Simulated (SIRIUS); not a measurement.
System: SnTe, space group F-43m (No. 216).

Starting cell:
```xyz
2
Lattice="0.0000 3.6111 3.6111 3.6111 0.0000 3.6111 3.6111 3.6111 0.0000" Properties=species:S:1:pos:R:3 pbc="T T T"
Te    1.8056    1.8056    1.8056
Sn    0.0000    0.0000    0.0000
```

How it was computed, with SIRIUS 7.12.0: all-electron LAPW DFT, no spin polarisation; energies at scaled volumes of the given cell, shape and fractions fixed, counted from the fit's minimum, third-order Birch-Murnaghan fit. Level: PBEsol.

k mesh 7×7×7; occupations Fermi–Dirac; smearing width 0.05 eV; potentials all electron FP LAPW; program settings basis apw+lo standard, gk cutoff 3.31 1/bohr, pw cutoff 20 1/bohr.

Predict the energy against volume. The volume takes the values 44.27, 45.21, 46.15, 47.09, 48.03, 48.97, 49.92 Å³/atom.

A third-order Birch–Murnaghan fit gives V0 = 44.45 Å³/atom, B0 = 27.2 GPa and B′ = 3.9. The energy rises from 0.05 meV/atom at volume 44.27 Å³/atom to 47.31 meV/atom at 49.92 Å³/atom.

| volume (Å³/atom) | energy (meV/atom) |
| --- | --- |
| 44.27 | 0.05 |
| 45.21 | 1.09 |
| 46.15 | 5.31 |
| 47.09 | 11.91 |
| 48.03 | 21.88 |
| 48.97 | 33.37 |
| 49.92 | 47.31 |

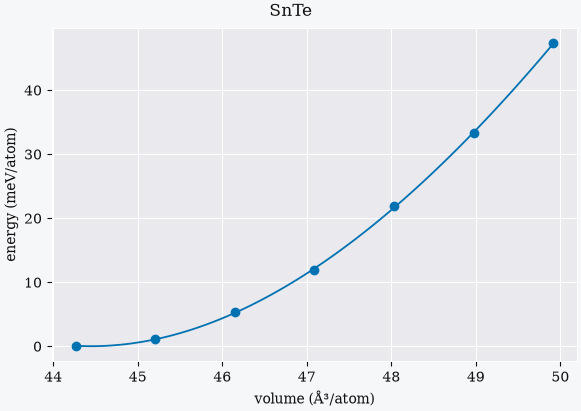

Run time: the PBEsol equation of state behind this (2 atoms in its input) took 9.6 min of wall time on one thread of Arm Neoverse V1. The host was shared with other jobs, which can slow a run.
